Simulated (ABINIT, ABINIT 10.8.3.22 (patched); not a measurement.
# Diamond (Fd-3m, 2 atoms a cell): making up for missing bands

Can a closure trick stand in for empty bands in GW on Diamond (Fd-3m, 2 atoms a cell)?

Calculated with ABINIT 10.8.3.22 (patched build); PBE and many-body steps on it, plane waves.

**1. Starting point**

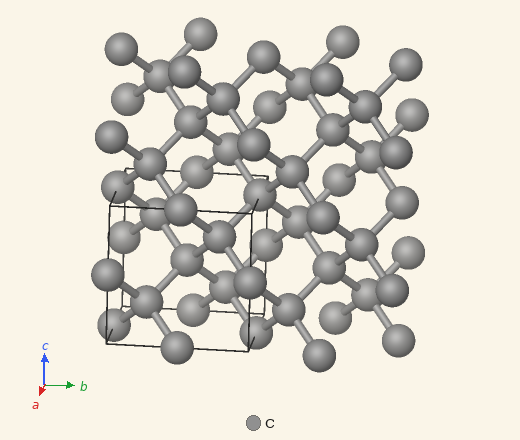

The starting structure, seen slightly off an axis (carbon grey). 1×2×2 cells are drawn. This picture shows the conventional cell, with its axes. Some periodic images of atoms are drawn too.

As a file:

```cif
data_structure
_symmetry_space_group_name_H-M 'P 1'
_symmetry_Int_Tables_number 1
_cell_length_a 2.5221
_cell_length_b 2.5221
_cell_length_c 2.5221
_cell_angle_alpha 60.000
_cell_angle_beta 60.000
_cell_angle_gamma 60.000
_cell_volume 11.34
loop_
_atom_site_label
_atom_site_type_symbol
_atom_site_fract_x
_atom_site_fract_y
_atom_site_fract_z
_atom_site_occupancy
C1 C 0.00000 0.00000 0.00000 1
C2 C 0.25000 0.25000 0.25000 1
```

The cell and positions come from the Crystallography Open Database and are kept as given unless a step says otherwise.

**2. Empty states on the mesh, 6×6×6 mesh, 41 bands**

This step: ABINIT 10.8.3.22 (patched build); DFT, PBE, plane waves, norm-conserving pseudopotentials.

The sums over transitions need many empty states on a uniform mesh; this step solves for them.

Contents of run.abi:

```
acell 3*1.0 Angstrom
rprim 
  -0.000000000000 1.783370000000 1.783370000000
  1.783370000000 -0.000000000000 1.783370000000
  1.783370000000 1.783370000000 0.000000000000
ntypat 1
znucl 6
natom 2
typat 1 1
xred 
  -0.000000000000 0.000000000000 0.000000000000
  0.250000000000 0.250000000000 0.250000000000
pp_dirpath "pseudos"
pseudos "C.upf"
ecut 37
ngkpt 6 6 6
nshiftk 1
shiftk 0 0 0
kptopt 1
chksymbreak 0
iscf -2
irdden 1
istwfk *1
nband 41
nbdbuf 4
tolwfr 1e-09
nstep 60
prtvol 0
indata_prefix "in"
outdata_prefix "out"
tmpdata_prefix "tmp"
```

Started as:

```
abinit run.abi > log
```

Numbers of over 12 decimals in the logs are rounded to 6 here.

Log:

```text
.Version 10.8.3.22 of ABINIT. v10.8.2 released Aug 2026.

 Symmetries : space group Fd -3 m (#227); Bravais cF (face-center cubic)
[... echo of the input left out ...]
== DATASET  1 ==================================================================
-   mpi_nproc: 1, omp_nthreads: -1 (-1 if OMP is not activated)

--- !DatasetInfo
iteration_state: {dtset: 1, }
dimensions: {natom: 2, nkpt: 16, mband: 41, nsppol: 1, nspinor: 1, nspden: 1, mpw: 869, }
cutoff_energies: {ecut:  37.0, pawecutdg:  -1.0, }
[...]
3.11806    3.11806    3.28235    3.28235    3.28235    3.57617    4.04323    4.04323
   4.04323    4.24800    4.24800    4.24800    4.27152    4.27152    4.27203    4.27203
   4.40797
 prteigrs : prtvol=0 or 1, do not print more k-points.

== END DATASET(S) ==============================================================
================================================================================

 -outvars: echo values of variables after computation  --------
            nband          41
             nkpt          16
          spgroup         227
 [... the other variables as echoed above ...]

 Calculation completed.
```

The job ended after 7.7 s (1 MPI rank of Arm Neoverse V2, shared host; peak memory 0.06 GiB).

This step gave:

- gap: 4.207 eV
- k of the valence top: 0, 0, 0
- k of the conduction bottom: 0.3333, 0.3333, 0
- least direct gap: 5.626 eV
- k points computed: 16
- lowest point of the top converged band, above the valence top: 97.1202 eV

On this mesh the gap is 4.207 eV.

The density comes from a self-consistent run that is not shown.

**3. Screening, 6×6×6 mesh, 37 bands, screening to 152.4 eV**

The RPA dielectric matrix is built and inverted for each q.

This step: RPA screening on PBE, plane waves, norm-conserving pseudopotentials.

Edit run.abi of step 2 so:

```diff
@@ -20,10 +20,11 @@
 chksymbreak 0
-iscf -2
-irdden 1
 istwfk *1
-nband 41
-nbdbuf 4
-tolwfr 1e-09
-nstep 60
-prtvol 0
+occopt 1
+irdwfk 1
+optdriver 3
+nband 37
+ecuteps 5.6
+inclvkb 2
+awtr 1
+symchi 1
 indata_prefix "in"
```

Started as:

```
abinit run.abi > log
```

Log:

```text
.Version 10.8.3.22 of ABINIT. v10.8.2 released Aug 2026.

 Symmetries : space group Fd -3 m (#227); Bravais cF (face-center cubic)
[... echo of the input left out ...]
== DATASET  1 ==================================================================
-   mpi_nproc: 1, omp_nthreads: -1 (-1 if OMP is not activated)

--- !DatasetInfo
iteration_state: {dtset: 1, }
dimensions: {natom: 2, nkpt: 16, mband: 37, nsppol: 1, nspinor: 1, nspden: 1, mpw: 869, }
cutoff_energies: {ecut:  37.0, pawecutdg:  -1.0, }
electrons: {nelect:   8.00000000E+00, charge:   0.00000000E+00, occopt:   1.00000000E+00, tsmear:   1.00000000E-02, }

 SCREENING: Calculation of the susceptibility and dielectric matrices

 Based on a program developped by R.W. Godby, V. Olevano, G. Onida, and L. Reining.
 Incorporated in ABINIT by V. Olevano, G.-M. Rignanese, and M. Torrent.
.Using double precision arithmetic ; gwpc =  8

[... cell and pseudopotentials left out ...]
--------------------------------------------------------------------------------

 ==== K-mesh for the wavefunctions ====
 Number of points in the irreducible wedge :    16
[... list of points left out ...]
 Together with 48 symmetry operations and time-reversal symmetry
 yields   216 points in the full Brillouin Zone.

 ==== Q-mesh for the screening function ====
 Number of points in the irreducible wedge :    16
[... list of points left out ...]
 Together with 48 symmetry operations and time-reversal symmetry
 yields   216 points in the full Brillouin Zone.

 setmesh: FFT mesh size selected  =    20x   20x   20
          total number of points  =         8000

 vcoul_init : cutoff-mode = AUXILIARY_FUNCTION
 q-points for optical limit:   1
     1)      0.000010    0.000020    0.000030

- screening: taking advantage of time-reversal symmetry
- Maximum band index for partially occupied states nbvw = 4
- Remaining bands to be divided among processors   nbcw = 33
- Number of bands treated by each node ~33

 Number of electrons calculated from density =    8.0000; Expected =    8.0000
 average of density, n =  0.104505
 r_s =    1.3170
 omega_plasma =   31.1835 [eV]

 calculating chi0 at frequencies [eV] :
  1    0.000000E+00    0.000000E+00
  2    0.000000E+00    3.118352E+01

--------------------------------------------------------------------------------
  q-point number  1        q = ( 0.000000, 0.000000, 0.000000) [r.l.u.]
--------------------------------------------------------------------------------
[... chi0 elements left out ...]
 For q-point:  0.000010 0.000020 0.000030
  dielectric constant =   5.7512
  dielectric constant without local fields =   6.1844

  Average fulfillment of the sum rule on Im[epsilon] for q-point    1 :     75.84  [%]
[... wings left out ...]
  q-point number  2        q = ( 0.166667, 0.000000, 0.000000) [r.l.u.]
--------------------------------------------------------------------------------
[... chi0 elements left out ...]
  Average fulfillment of the sum rule on Im[epsilon] for q-point    2 :     93.29  [%]

 [... 14 further q-points ...]
```

The job ended after 15 s (1 MPI rank; peak memory 0.14 GiB).

Numbers from this step:

| Property | Result |
| --- | --- |
| ε∞ with local fields, on this mesh, along the program's q direction | 5.751 |
| the same without local fields | 6.184 |
| plasma frequency | 31.18 eV |
| plane waves in the screening matrix | 59 |

Local fields lower ε∞ by 7 %. On a Γ-centred mesh this coarse the value itself is usually too large, while a short band sum pulls it down.

**4. 37 bands**

The self-energy is evaluated for the states that the input lists, and the levels follow from it, in one-shot runs by the linearised quasiparticle equation.

This step: G0W0 on PBE, plane waves, norm-conserving pseudopotentials.

Edit run.abi of step 3 so:

```diff
@@ -23,8 +23,17 @@
 irdwfk 1
-optdriver 3
+optdriver 4
 nband 37
+gwcalctyp 0
+ecutsigx 37
+symsigma 1
+nkptgw 2
+kptgw 
+  0.0000000000 0.0000000000 0.0000000000
+  0.3333333333 0.3333333333 0.0000000000
+bdgw 
+  2 7
+  3 6
 ecuteps 5.6
-inclvkb 2
-awtr 1
-symchi 1
+irdscr 1
+ppmodel 1
 indata_prefix "in"
```

Started as:

```
abinit run.abi > log
```

Log:

```text
.Version 10.8.3.22 of ABINIT. v10.8.2 released Aug 2026.

 Symmetries : space group Fd -3 m (#227); Bravais cF (face-center cubic)
[... echo of the input left out ...]
== DATASET  1 ==================================================================
-   mpi_nproc: 1, omp_nthreads: -1 (-1 if OMP is not activated)

--- !DatasetInfo
iteration_state: {dtset: 1, }
dimensions: {natom: 2, nkpt: 16, mband: 37, nsppol: 1, nspinor: 1, nspden: 1, mpw: 869, }
cutoff_energies: {ecut:  37.0, pawecutdg:  -1.0, }
electrons: {nelect:   8.00000000E+00, charge:   0.00000000E+00, occopt:   1.00000000E+00, tsmear:   1.00000000E-02, }

 SIGMA: Calculation of the GW corrections

 Based on a program developped by R.W. Godby, V. Olevano, G. Onida, and L. Reining.
 Incorporated in ABINIT by V. Olevano, G.-M. Rignanese, and M. Torrent.
.Using double precision arithmetic ; gwpc =  8

[... cell and pseudopotentials left out ...]
--------------------------------------------------------------------------------

 ==== K-mesh for the wavefunctions ====
 Number of points in the irreducible wedge :    16
[... list of points left out ...]
 Together with 48 symmetry operations and time-reversal symmetry
 yields   216 points in the full Brillouin Zone.

 ==== Q-mesh for screening function ====
 Number of points in the irreducible wedge :    16
[... list of points left out ...]
 Together with 48 symmetry operations and time-reversal symmetry
 yields   216 points in the full Brillouin Zone.

 vcoul_init : cutoff-mode = AUXILIARY_FUNCTION
 q-points for optical limit:   1
     1)      0.000010    0.000020    0.000030
 setmesh: FFT mesh size selected  =    32x   32x   32
          total number of points  =        32768

 Number of electrons calculated from density =    8.0000; Expected =    8.0000
 average of density, n =  0.104505
 r_s =    1.3170
 omega_plasma =   31.1835 [eV]

 === KS Band Gaps ===
  >>>> For spin  1
   Minimum direct gap =   5.6255 [eV], located at k-point      :   0.0000  0.0000  0.0000
   Fundamental gap    =   4.2072 [eV], Top of valence bands at :   0.0000  0.0000  0.0000
                                       Bottom of conduction at :   0.3333  0.3333  0.0000
 SIGMA fundamental parameters:
 PLASMON POLE MODEL  1
 number of plane-waves for SigmaX                  869
 number of plane-waves for SigmaC and W             59
 number of plane-waves for wavefunctions           869
 number of bands                                    37
 number of independent spin polarizations            1
 number of spinorial components                      1
 number of k-points in IBZ                          16
 number of q-points in IBZ                          16
 number of symmetry operations                      48
 number of k-points in BZ                          216
 number of q-points in BZ                          216
 number of frequencies for dSigma/dE                 9
 frequency step for dSigma/dE [eV]                0.25
 number of omega for Sigma on real axis              0
 max omega for Sigma on real axis  [eV]           0.00
 zcut for avoiding poles [eV]                     0.10

 EPSILON^-1 parameters (SCR file):
 dimension of the eps^-1 matrix on file             59
 dimension of the eps^-1 matrix used                59
 number of plane-waves for wavefunctions           869
 number of bands                                    37
 number of q-points in IBZ                          16
 number of frequencies                               2
 number of real frequencies                          1
 number of imag frequencies                          1

 matrix elements of self-energy operator (all in [eV])

 Perturbative Calculation

--- !SelfEnergy_ee
iteration_state: {dtset: 1, }
kpoint     : [   0.000,    0.000,    0.000, ]
spin       : 1
KS_gap     :    5.626
QP_gap     :    7.367
Delta_QP_KS:    1.741
data: !SigmaeeData |
     Band     E0 <VxcDFT>   SigX SigC(E0)      Z dSigC/dE  Sig(E)    E-E0       E
        2  10.293 -16.964 -19.357   1.871   0.832  -0.202 -17.398  -0.435   9.858
        3  10.293 -16.964 -19.357   1.871   0.832  -0.202 -17.398  -0.435   9.858
        4  10.293 -16.964 -19.357   1.871   0.832  -0.202 -17.398  -0.435   9.858
        5  15.918 -15.643  -9.471  -4.604   0.833  -0.200 -14.336   1.307  17.225
        6  15.918 -15.643  -9.471  -4.604   0.833  -0.200 -14.336   1.307  17.225
        7  15.918 -15.643  -9.471  -4.604   0.833  -0.200 -14.336   1.307  17.225

--- !SelfEnergy_ee
iteration_state: {dtset: 1, }
kpoint     : [   0.333,    0.333,    0.000, ]
spin       : 1
KS_gap     :    9.531
QP_gap     :   11.180
Delta_QP_KS:    1.649
data: !SigmaeeData |
     Band     E0 <VxcDFT>   SigX SigC(E0)      Z dSigC/dE  Sig(E)    E-E0       E
        3   4.969 -16.011 -20.351   3.332   0.818  -0.222 -16.836  -0.825   4.144
        4   4.969 -16.011 -20.351   3.332   0.818  -0.222 -16.836  -0.825   4.144
        5  14.500 -14.283  -8.788  -4.516   0.842  -0.188 -13.458   0.824  15.324
        6  18.110 -13.231  -7.036  -5.264   0.842  -0.188 -12.447   0.783  18.893

== END DATASET(S) ==============================================================
================================================================================

 -outvars: echo values of variables after computation  --------
           etotal      0.0000000000E+00
            nband          37
             nkpt          16
          spgroup         227
 [... the other variables as echoed above ...]

 Calculation completed.
```

Wall time 3.4 s (1 MPI rank); peak memory 0.15 GiB.

Numbers from this step:

```
G0W0 gap on the points computed              : 5.466 eV
starting gap on the mesh                     : 4.207 eV
k of the valence top                         : 0, 0, 0
k of the conduction bottom                   : 0.3333, 0.3333, 0
Z at the valence top                         : 0.832
Z at the conduction bottom                   : 0.842
least direct G0W0 gap on the computed points : 7.367 eV
```

The gap on the mesh goes from 4.21 eV to 5.47 eV, a correction of +1.26 eV.

**5. Screening, 6×6×6 mesh, 12 bands, screening to 152.4 eV**

This step: RPA screening on PBE, plane waves, norm-conserving pseudopotentials.

Edit run.abi of step 4 so:

```diff
@@ -23,17 +23,8 @@
 irdwfk 1
-optdriver 4
-nband 37
-gwcalctyp 0
-ecutsigx 37
-symsigma 1
-nkptgw 2
-kptgw 
-  0.0000000000 0.0000000000 0.0000000000
-  0.3333333333 0.3333333333 0.0000000000
-bdgw 
-  2 7
-  3 6
+optdriver 3
+nband 12
 ecuteps 5.6
-irdscr 1
-ppmodel 1
+inclvkb 2
+awtr 1
+symchi 1
 indata_prefix "in"
```

Started as:

```
abinit run.abi > log
```

Log:

```text
.Version 10.8.3.22 of ABINIT. v10.8.2 released Aug 2026.

 Symmetries : space group Fd -3 m (#227); Bravais cF (face-center cubic)
[... echo of the input left out ...]
== DATASET  1 ==================================================================
-   mpi_nproc: 1, omp_nthreads: -1 (-1 if OMP is not activated)

--- !DatasetInfo
iteration_state: {dtset: 1, }
dimensions: {natom: 2, nkpt: 16, mband: 12, nsppol: 1, nspinor: 1, nspden: 1, mpw: 869, }
cutoff_energies: {ecut:  37.0, pawecutdg:  -1.0, }
electrons: {nelect:   8.00000000E+00, charge:   0.00000000E+00, occopt:   1.00000000E+00, tsmear:   1.00000000E-02, }

 SCREENING: Calculation of the susceptibility and dielectric matrices

 Based on a program developped by R.W. Godby, V. Olevano, G. Onida, and L. Reining.
 Incorporated in ABINIT by V. Olevano, G.-M. Rignanese, and M. Torrent.
.Using double precision arithmetic ; gwpc =  8

[... cell and pseudopotentials left out ...]
--------------------------------------------------------------------------------

 ==== K-mesh for the wavefunctions ====
 Number of points in the irreducible wedge :    16
[... list of points left out ...]
 Together with 48 symmetry operations and time-reversal symmetry
 yields   216 points in the full Brillouin Zone.

 ==== Q-mesh for the screening function ====
 Number of points in the irreducible wedge :    16
[... list of points left out ...]
 Together with 48 symmetry operations and time-reversal symmetry
 yields   216 points in the full Brillouin Zone.

 setmesh: FFT mesh size selected  =    20x   20x   20
          total number of points  =         8000

 vcoul_init : cutoff-mode = AUXILIARY_FUNCTION
 q-points for optical limit:   1
     1)      0.000010    0.000020    0.000030

- screening: taking advantage of time-reversal symmetry
- Maximum band index for partially occupied states nbvw = 4
- Remaining bands to be divided among processors   nbcw = 8
- Number of bands treated by each node ~8

 Number of electrons calculated from density =    8.0000; Expected =    8.0000
 average of density, n =  0.104505
 r_s =    1.3170
 omega_plasma =   31.1835 [eV]

 calculating chi0 at frequencies [eV] :
  1    0.000000E+00    0.000000E+00
  2    0.000000E+00    3.118352E+01

--------------------------------------------------------------------------------
  q-point number  1        q = ( 0.000000, 0.000000, 0.000000) [r.l.u.]
--------------------------------------------------------------------------------
[... chi0 elements left out ...]
 For q-point:  0.000010 0.000020 0.000030
  dielectric constant =   5.7196
  dielectric constant without local fields =   6.1491

  Average fulfillment of the sum rule on Im[epsilon] for q-point    1 :     19.83  [%]
[... wings left out ...]
  q-point number  2        q = ( 0.166667, 0.000000, 0.000000) [r.l.u.]
--------------------------------------------------------------------------------
[... chi0 elements left out ...]
  Average fulfillment of the sum rule on Im[epsilon] for q-point    2 :     76.08  [%]

 [... 14 further q-points ...]
```

Elapsed: 4.4 s, on 1 MPI rank; peak memory 0.09 GiB.

This step gave:

- ε∞ with local fields, on this mesh, along the program's q direction: 5.720
- the same without local fields: 6.149
- plasma frequency: 31.18 eV
- plane waves in the screening matrix: 59

[end of part 1 of 2]

[Paths, hosts, dates, memory and timing lines, banners, echoed tables and standing remarks are left out of the program output.]

[Logs are printed without paths, hosts, clocks, repeated set-up lines and the standing remarks that a program may print on its own settings, such as how far it seeks lower states.]

[Runs of the session that timed out or met a known fault of the program may be left out.]

[Hosts, paths, dates, database ids (printed as entryN), source tags and the programs' standing remarks are cut or masked in the printed files.]

[G0W0 gaps are taken among the corrected bands and points alone; a level outside them can change the order at an edge.]

[Where the unnamed code stands beside ABINIT at settings called matched, ABINIT's density can come from a denser mesh and the files from another edition; pairs whose starting gaps differed by over 0.03 eV were left out, so agreement reads better than it is.]
